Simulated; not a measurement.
# Quasi-harmonic thermodynamics of GaSb (F-43m)

Wanted: α(T), C_P(T) and B(T) of GaSb in the quasi-harmonic approximation.

Calculated with an electronic-structure code; DFT PBEsol, scalar-relativistic, plane waves, PAW; PAW set soft_1.

The database entry behind the starting cell differs from later determinations by our own check (about 0.4 % long), so it need not match the best structure at ambient conditions.

### 1. Starting point

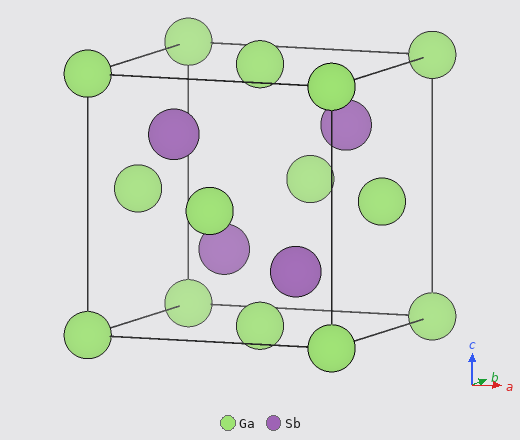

The starting structure, seen slightly off an axis (gallium green, antimony purple). This picture shows the conventional cell, with its axes. Some periodic images of atoms are drawn too.

### 2. Probe on a coarse mesh

A cheap single point shows whether the cell is a metal or an insulator and how far it is from rest; that sets the k-mesh and the occupations of what follows.

Input file input.yaml:

```yaml
crystal:
  lattice:
    - [0.0, 3.059, 3.059]
    - [3.059, 0.0, 3.059]
    - [3.059, 3.059, 0.0]
  atoms:
    - { symbol: Ga, position: [0.0, 0.0, 0.0] }
    - { symbol: Sb, position: [0.25, 0.25, 0.25] }
kpoints:
  mp_grid: { grid: [6, 6, 6] }
hamiltonian:
  xc: pbesol
  pseudopotentials: { kind: paw, paw: { folder: soft_1 }, xc_functional: pbe }
scf:
  occupations: { method: gaussian, width: 0.1 }
  lower_state_search: "off"
output:
  forces: true
  stress: true
  eigenvalues: true
```

Launch:

```sh
$ dft run input.yaml --threads 8 --pin off --max-ram 16384MiB --backend cpu --events-out ev --progress --plain --runs-dir out
```

Numbers of over 12 decimals in the logs are rounded to 6 here.

Output:

```text
Engine: dft, aarch64-unknown-linux-gnu
Pseudopotentials: kind: paw
Pseudopotential: Ga, paw, valence charge 13, recommended cutoff 420 eV (normal), soft_1/Ga.paw
Pseudopotential: Sb, paw, valence charge 15, recommended cutoff 420 eV (normal), soft_1/Sb.paw
Functional definition: PBEsol
  exchange = pbesol_x
  correlation = pbesol_c
Crystal: 2 atoms, lattice volume = 57.249 Å³
Basis set: ecut = 420 eV, 1139 PW (Γ), exchange–correlation on 60×60×60 points (8 copies of the dense FFT grid, shifted against one another)
Bands: 18, of which v1, the nominal top of the filled ones, is band 14 counted from 1 (13 counted from 0)
Symmetry: 24 space group operations
Space group: F-43m (ITA 216), of the structure as read, at distance tolerance 3.9e-5 Å
k-points: 16 of 216 (time reversal used)
Non-local potential: Ga, projectors of the file, l = 0: 2, l = 1: 2, l = 2: 3, l = 3: 1
Non-local potential: Sb, projectors of the file, l = 0: 2, l = 1: 2, l = 2: 2, l = 3: 1
PAW form: soft (Blöchl's): semilocal exchange-correlation on the pseudo side does not see the compensation charge
PAW frozen core: Ga, regenerated for the run's functional, and the local potential with it (the file was generated under x = pbe(κ = 0.804, μ = 0.219515), c = pbe(β = 0.066725))
PAW frozen core: Sb, regenerated for the run's functional, and the local potential with it (the file was generated under x = pbe(κ = 0.804, μ = 0.219515), c = pbe(β = 0.066725))
PAW one-centre angular grid: Ga, 590 points (default); XC on 64 Gauss nodes
PAW one-centre angular grid: Sb, 590 points (default); XC on 64 Gauss nodes
Initial density: superposition of atomic densities (chi_scale 0.1, normalization cell, long waves kept (reshape's long-wave potential 0.00 eV rms))
Initial wavefunctions: pseudopotential atomic-orbital guess
Functional: x = pbesol(κ = 0.804, μ = 0.123457), c = pbesol(β = 0.046)
SCF iter   1: F=—  HF=-10151.669492 eV  |F-HF|=—  |Δ(HF+E_count)|=         —  Δρ=3.20e-2  dr2=4.17e-1  ethr=3.10e-3  ⟨swp⟩=5.9  Hψ=1556  notcnv=0
preconditioner: auto → none  [insulator: Δε(μ)=0.354 eV  Ē_g=14.711 eV  σ=0.100 eV  W_gap=0.68  n_scr=14 (ndim 8)  ℏωp=20.8 eV  f_vac=0.007  D(μ)=0.15/eV (n_scr^D=0)  ε∞_Penn≈3.0]
SCF iter   2: F=—  HF=-10151.592547 eV  |F-HF|=—  |Δ(HF+E_count)|=   7.69e-2  Δρ=1.45e-2  dr2=7.12e-2  ethr=1.49e-3  ⟨swp⟩=2.1  Hψ=481  notcnv=0
SCF iter   3: F=—  HF=-10151.591229 eV  |F-HF|=—  |Δ(HF+E_count)|=   1.32e-3  Δρ=5.20e-3  dr2=1.52e-2  ethr=2.54e-4  ⟨swp⟩=2.0  Hψ=496  notcnv=0
SCF iter   4: F=—  HF=-10151.584302 eV  |F-HF|=—  |Δ(HF+E_count)|=   6.93e-3  Δρ=8.27e-4  dr2=2.01e-4  ethr=5.41e-5  ⟨swp⟩=2.0  Hψ=495  notcnv=0
SCF iter   5: F=—  HF=-10151.584303 eV  |F-HF|=—  |Δ(HF+E_count)|=   4.17e-7  Δρ=3.64e-4  dr2=2.71e-5  ethr=7.18e-7  ⟨swp⟩=2.0  Hψ=438  notcnv=0
SCF iter   6: F=—  HF=-10151.584303 eV  |F-HF|=—  |Δ(HF+E_count)|=   6.77e-7  Δρ=3.29e-5  dr2=4.04e-7  ethr=9.68e-8  ⟨swp⟩=2.0  Hψ=494  notcnv=0
SCF iter   7: F=-10151.584303 eV  HF=-10151.584303 eV  |F-HF|=1.77e-8  |Δ(HF+E_count)|=   1.21e-7  Δρ=6.33e-6  dr2=1.96e-8  ethr=3.57e-10  ⟨swp⟩=6.9  Hψ=1524  notcnv=0
SCF 1 converged in 7 iterations: F = -10151.584303 eV  dr2 = 1.96e-8
  greatest PAW one-centre occupation: 0.996 electrons in one spin orbital (limit 2), on the Sb atom at site 1 (counted from 0), in its partial waves of l = 2
SCF converged after 7 iterations
Free energy (F): -10151.584303 eV
Harris-Foulkes:  -10151.584303 eV  (|F-HF|=1.77e-8)
Internal energy: -10151.583476 eV  (E = F + TS)
E sigma→0 (E₀):  -10151.583890 eV
Entropy (-TS):   -0.000827 eV (-0.414 meV/atom)
Fermi energy:    7.728508 eV
--- Per-component energies (eV) ---
  E_band       = -261.081714
  E_kinetic    = 275.770458
  E_local      = -3381.978778  (includes V_loc(G=0)·N_el)
  E_nonlocal   = 299.824254
  E_hartree    = 1728.828702
  E_xc         = -160.310039
  E_vxc        = -145.993549  (∫ρ·V_xc dr)
  E_paw        = -6420.993683  (= ΣΔE_a)
  E_vpaw       = -766.355783  (= ΣTr[D̂ρ^β])
  E_aug_tail   = -0.000086  (compensation charges beyond the density's cutoff)
  E_ewald      = -2493.919138
  E_core_change = 1.194834  (= ΣΔE_core)
  E_smearing   = -0.000827  (= −TS)
  E_closure    = 0.000000  (closes the sum)
  Σ components = -10151.584303   (vs F -10151.584303, Δ=0.00e0)
--- Forces (eV/Å), atoms counted from 1 ---
  atom   1  Ga     0.00000000     0.00000000     0.00000000
  atom   2  Sb    -0.00000000     0.00000000    -0.00000000
  max |Σ_I F_I| component: 2.20e-16 eV/Å
--- Stress (GPa, compression-positive) ---
       -0.072367      -0.000000      -0.000000
        0.000000      -0.072367       0.000000
       -0.000000       0.000000      -0.072367
  P = ⅓ Tr σ = -0.0724 GPa (-0.724 kbar)
--- Band table (eV; the first three rows and the last of 16) ---
  k-point 0: bands = [... 10 lower, -3.8185, 7.6662, 7.6852, 7.6852, 7.6852, 10.4501, 10.4501, 10.4501]
  k-point 1: bands = [... 10 lower, -3.5361, 4.9610, 7.2818, 7.2818, 8.6562, 10.9933, 10.9933, 11.5911]
  k-point 2: bands = [... 10 lower, -2.7832, 2.4911, 6.7386, 6.7386, 8.2255, 11.4359, 11.4359, 14.0470]
  k-point 15: bands = [... 10 lower, -1.3357, 0.9710, 4.4824, 4.6563, 10.2075, 10.4495, 13.7307, 13.7663]
```

Elapsed: 1 s, on 8 threads of Arm Neoverse V1, shared host; peak memory 0.35 GiB; 2.8 s of CPU time.

In the SCF lines HF is the Harris–Foulkes energy and dr2 the Hartree energy of the density residual, in eV; the loop may stop once dr2 is under the threshold and the program's other checks hold. Hψ counts applications of the Hamiltonian.

Numbers from this step:

| Quantity | Value |
| --- | --- |
| pressure | -0.07237 GPa |
| volume per atom | 28.62 Å³/atom |
| gap on the k-mesh | 0 eV |

The start is under -0.072 GPa at this level and looks like a metal on this mesh.

### 3. Finding the static equilibrium

The vibrations must be taken about the equilibrium of this functional, not about the starting cell, so the structure is relaxed.

input.yaml, as its differences from that of step 2:

```diff
@@ -9,3 +9,3 @@
 kpoints:
-  mp_grid: { grid: [6, 6, 6] }
+  mp_grid: { grid: [12, 12, 12] }
 hamiltonian:
@@ -20 +20,6 @@
   eigenvalues: true
+relax:
+  adjacent_minimum: "off"
+  f_tol: 0.005
+  max_steps: 80
+  cell: { stress_tol: 0.05 }
```

Output:

```text
[...]
Crystal: 2 atoms, lattice volume = 57.249 Å³
Basis set: ecut = 420 eV, 1139 PW (Γ), exchange–correlation on 60×60×60 points (8 copies of the dense FFT grid, shifted against one another)
Bands: 18, of which v1, the nominal top of the filled ones, is band 14 counted from 1 (13 counted from 0)
Symmetry: 24 space group operations
[...]
k-points: 72 of 1728 (time reversal used)
[...]
SCF iter   1: F=—  HF=-10151.700735 eV  |F-HF|=—  |Δ(HF+E_count)|=         —  Δρ=3.16e-2  dr2=4.08e-1  ethr=3.10e-3  ⟨swp⟩=6.0  Hψ=7001  notcnv=0
[...]
SCF iter   7: F=-10151.616705 eV  HF=-10151.616705 eV  |F-HF|=1.71e-8  |Δ(HF+E_count)|=   8.55e-8  Δρ=6.22e-6  dr2=1.86e-8  ethr=3.57e-10  ⟨swp⟩=7.0  Hψ=6812  notcnv=0
SCF 1 converged in 7 iterations: F = -10151.616705 eV  dr2 = 1.86e-8
[...]
relax step   1: F+E_penalty+E_count = -10151.61670530 eV  Δ(F+E_penalty+E_count) = +0.000e0 eV  max|allowed force component| = 1.111e-16 eV/Å  Δτ_max = 0.0000 Å  P = -0.157 GPa  Ω = 57.249 Å³  (7 SCF iters, dr2 threshold 1.00e-7 eV, accepted)
Crystal: 2 atoms, lattice volume = 57.018 Å³
[...]
iter 1 solved again at ethr=7.27e-8 eV; its pass at ethr=3.10e-3 eV (dr2=2.04e-5 eV) is discarded
[...]
SCF iter   4: F=-10151.616812 eV  HF=-10151.616812 eV  |F-HF|=7.13e-9  |Δ(HF+E_count)|=   2.19e-7  Δρ=5.71e-6  dr2=1.13e-8  ethr=2.19e-10  ⟨swp⟩=4.1  Hψ=5878  notcnv=0
SCF 2 converged in 4 iterations: F = -10151.616812 eV  dr2 = 1.13e-8
relax step   2: F+E_penalty+E_count = -10151.61681216 eV  Δ(F+E_penalty+E_count) = -1.069e-4 eV  max|allowed force component| = 2.550e-17 eV/Å  Δτ_max = 0.0000 Å  P = +0.049 GPa  Ω = 57.018 Å³  energy of the carried Pulay correction = +2.864e-5 eV  (4 SCF iters, dr2 threshold 6.14e-8 eV, accepted)
[...]
SCF iter   1: F=—  HF=-10151.616782 eV  |F-HF|=—  |Δ(HF+E_count)|=         —  Δρ=6.87e-6  dr2=1.59e-8  ethr=4.19e-7  ⟨swp⟩=3.0  Hψ=10419  notcnv=0
eigensolver tolerance schedule: the retry pair's looser diagonalisation over-reported the residual by 7373.77 of it (diagonalisation noise at 291.33 of the residual, at the tolerance the schedule requests for it); recorded, not acted on — ethr = c·dr2/N_el stays at c = 1.0e-1
[...]
SCF iter   2: F=—  HF=-10151.616781 eV  |F-HF|=—  |Δ(HF+E_count)|=   9.13e-7  Δρ=4.94e-6  dr2=6.74e-9  ethr=5.68e-11  ⟨swp⟩=3.0  Hψ=2836  notcnv=0
[...]
SCF iter   5: F=-10151.616781 eV  HF=-10151.616781 eV  |F-HF|=7.28e-12  |Δ(HF+E_count)|=  2.55e-11  Δρ=1.76e-7  dr2=1.40e-11  ethr=1.00e-12  ⟨swp⟩=4.1  Hψ=6553  notcnv=0
SCF 3 converged in 5 iterations: F = -10151.616781 eV  dr2 = 1.40e-11
relax step   3: F+E_penalty+E_count = -10151.61678082 eV  Δ(F+E_penalty+E_count) = +3.134e-5 eV  max|allowed force component| = 3.493e-17 eV/Å  Δτ_max = 0.0000 Å  P = +0.049 GPa  Ω = 57.018 Å³  stress off target by 4.94e-2 GPa  SCF on the basis re-selected at this cell (its energy is not comparable with the rows above)  (5 SCF iters)
basis re-selected at this cell: Δ(F+E_penalty+E_count) = +3.134e-5 eV, ΔP = -0.000 GPa vs the last step (what re-selecting the basis moved, of the pressure what is left beyond the Pulay correction that the steps carried, after the strain that the cell walked since its last selection, with what the two solves' SCF thresholds leave and, on support functions, any second-order correction that the steps lacked; it is no m [...]
SCF converged after 5 iterations
Free energy (F): -10151.616781 eV
[...]
Internal energy: -10151.616653 eV  (E = F + TS)
E sigma→0 (E₀):  -10151.616717 eV
Entropy (-TS):   -0.000127 eV (-0.064 meV/atom)
Fermi energy:    7.787809 eV
[...]
--- Stress (GPa, compression-positive) ---
        0.049354      -0.000000      -0.000000
       -0.000000       0.049354       0.000000
        0.000000       0.000000       0.049354
  P = ⅓ Tr σ = 0.0494 GPa (0.494 kbar)
--- Band table (eV; the first three rows and the last of 72) ---
  k-point 0: bands = [... 10 lower, -3.8019, 7.7295, 7.7295, 7.7295, 7.7410, 10.4990, 10.4990, 10.4990]
  k-point 1: bands = [... 10 lower, -3.7299, 6.4086, 7.6050, 7.6050, 8.6140, 10.6700, 10.6700, 10.7464]
  k-point 2: bands = [... 10 lower, -3.5181, 5.0066, 7.3241, 7.3241, 8.7159, 11.0444, 11.0444, 11.6496]
  k-point 71: bands = [... 10 lower, -1.2935, 1.0391, 4.3418, 4.5637, 11.4090, 11.9846, 12.1152, 12.4390]
--- Relaxed structure (2 steps of the walk, 2 accepted, 1 SCFs on fresh bases) ---
  F+E_penalty+E_count = -10151.61678082 eV   max|allowed force component| = 3.493e-17 eV/Å   (the final SCF, on the basis selected at the relaxed cell)
  cell:  # Å, volume = 57.0179 Å³
    - [0, 3.054877, 3.054877]
    - [3.054877, 0, 3.054877]
    - [3.054877, 3.054877, 0]
  atoms:
    - { symbol: Ga, position: [0, 0, 0] }
    - { symbol: Sb, position: [0.25, 0.25, 0.25] }
```

Run time: 3.5 s. Hardware: 8 threads; peak memory 0.49 GiB; 24 s of CPU time.

Relaxation path:

```tsv
step	energy less that of the first step (eV)	largest force component (eV/Å)	pressure (GPa)	volume (Å³)
1	0.0000	0.0000	-0.16	57.25
2	-0.0001	0.0000	0.05	57.02
3*	-0.0001	0.0000	0.05	57.02
```

Relaxation steps marked * repeat the geometry before them on a plane-wave basis chosen anew for their cell, so energy and pressure can jump there.

Forces are held to the 24 operations that the run works with; a distortion that breaks them can't arise in this run.

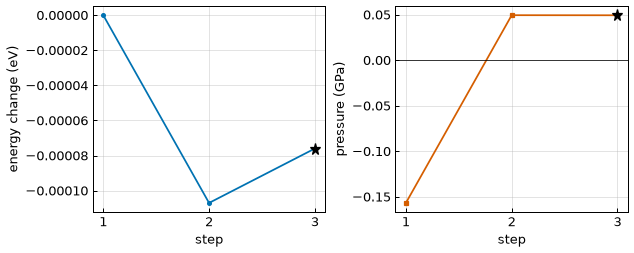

Energy and pressure along the relaxation. Stars mark steps on a basis chosen anew.

```tsv
conventional cell, symmetrised	before	after	change
a (Å)	6.118	6.110	-0.1 %
b (Å)	6.118	6.110	-0.1 %
c (Å)	6.118	6.110	-0.1 %
volume (Å³/atom)	28.62	28.51	-0.4 %
```

The relaxed structure:

```xyz
2
Lattice="0.0000 3.0549 3.0549 3.0549 0.0000 3.0549 3.0549 3.0549 0.0000" Properties=species:S:1:pos:R:3 pbc="T T T"
Ga    0.0000    0.0000    0.0000
Sb    1.5274    1.5274    1.5274
```

Numbers from this step:

```
pressure        : 0.04935 GPa
volume per atom : 28.51 Å³/atom
```

### 4. Relaxing to small residual forces and stress

The relaxation is repeated with tighter thresholds on force and stress, since phonons are sensitive to what is left; a change of mesh or smearing in the input moves the cell too.

input.yaml, the sections that differ from step 3:

```yaml
crystal:
  lattice:
    - [0.0, 3.0548771171, 3.0548771171]
    - [3.0548771171, 0.0, 3.0548771171]
    - [3.0548771171, 3.0548771171, 0.0]
  atoms:
    - { symbol: Ga, position: [0.0, 0.0, 0.0] }
    - { symbol: Sb, position: [0.25, 0.25, 0.25] }
scf:
  occupations: { method: methfessel_paxton, width: 0.2 }
  lower_state_search: "off"
relax:
  adjacent_minimum: "off"
  f_tol: 0.001
  max_steps: 60
  cell: { stress_tol: 0.01 }
# kpoints, hamiltonian, output: as in step 3
```

Output:

```text
[...]
Crystal: 2 atoms, lattice volume = 57.018 Å³
Basis set: ecut = 420 eV, 1139 PW (Γ), exchange–correlation on 60×60×60 points (8 copies of the dense FFT grid, shifted against one another)
Bands: 18, of which v1, the nominal top of the filled ones, is band 14 counted from 1 (13 counted from 0)
Symmetry: 24 space group operations
[...]
k-points: 72 of 1728 (time reversal used)
[...]
k-point 71: bands = [... 10 lower, -1.3025, 1.0313, 4.3344, 4.5562, 11.3944, 11.9728, 12.1016, 12.4276]
--- Relaxed structure (3 steps of the walk, 3 accepted, 1 SCFs on fresh bases) ---
[...]
cell:  # Å, volume = 57.0678 Å³
    - [0, 3.055768, 3.055768]
    - [3.055768, 0, 3.055768]
    - [3.055768, 3.055768, 0]
  atoms:
    - { symbol: Ga, position: [0, 0, 0] }
    - { symbol: Sb, position: [0.25, 0.25, 0.25] }
[key lines of the parts left out:]
SCF converged after 6 iterations
Free energy (F): -10151.616557 eV
Fermi energy:    7.765759 eV
P = ⅓ Tr σ = -0.0001 GPa (-0.001 kbar)
```

It took 4.4 s on 8 threads; peak memory 0.5 GiB.

Little changed from the start: no atom moved by 0.005 Å and no cell edge by 0.1 %.

Numbers from this step:

```yaml
pressure: -8.70e-5 GPa
volume_per_atom: 28.53 Å³/atom
```

The residual pressure is -8.7e-5 GPa, small enough for phonons.

(Continued in part 2 of 2.)

[Logs are printed without paths, hosts, clocks, repeated set-up lines and the standing remarks that a program may print on its own settings, such as how far it seeks lower states.]

[Hosts, paths, dates, database ids (printed as entryN), source tags and the programs' standing remarks are cut or masked in the printed files.]

[A step with changed settings may run another functional than the one named; its input shows which.]

[Pressures of single members of a volume series are the stress at the run's cutoff; with an incomplete basis they can lie off −dE/dV of the same runs, and they are not shown converged.]
